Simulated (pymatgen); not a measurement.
# Two forms of BiB₃O₆ told apart by their powder lines

BiB₃O₆ is shown here in two structures: orthorhombic Pca2₁ with a = 18.445 Å, b = 4.456 Å and c = 4.285 Å, and monoclinic P2₁/c with a = 4.260 Å, b = 11.715 Å, c = 7.258 Å and β = 91.1°; both cells were computed by DFT. Both X-ray powder patterns were calculated from the crystal structure from 2° to 40° for Co Kα radiation (1.7903 Å) (kinematic theory, neutral, spherical atoms, B factors of 1.1 to 2.3 Å²). Lines under 0.5 % of the strongest are left out.

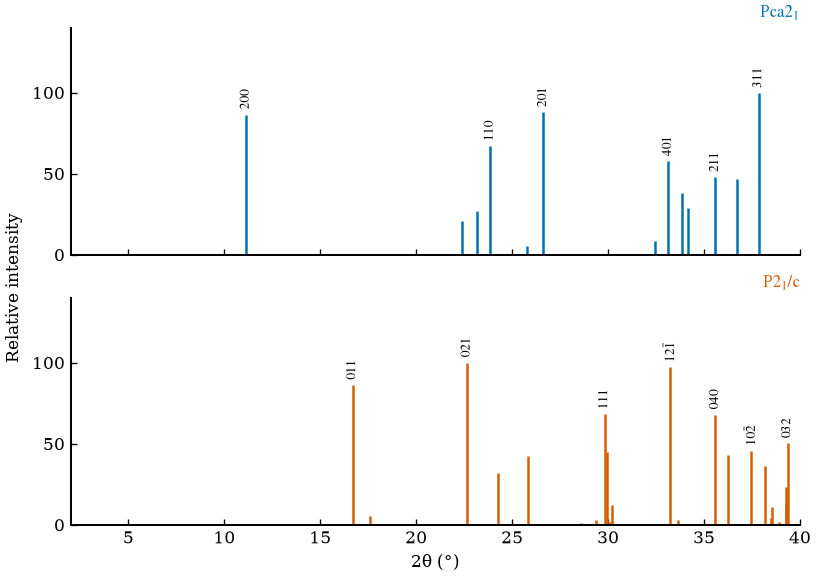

A line at 26.63° (88 %) points to Pca2₁: P2₁/c has none within 0.6° of it. A line at 16.69° (86 %) points to P2₁/c: Pca2₁ has none within 0.6° of it. The Pca2₁ form takes 8.8 Å³ an atom, the P2₁/c form 9.1 Å³. The simulation doesn't tell which of the two is stable.

What the underlying runs cost (pymatgen, X-ray powder pattern, BiB3O6): 2 runs, 1.3 s each, on 1 thread of Arm Neoverse V2, shared host.
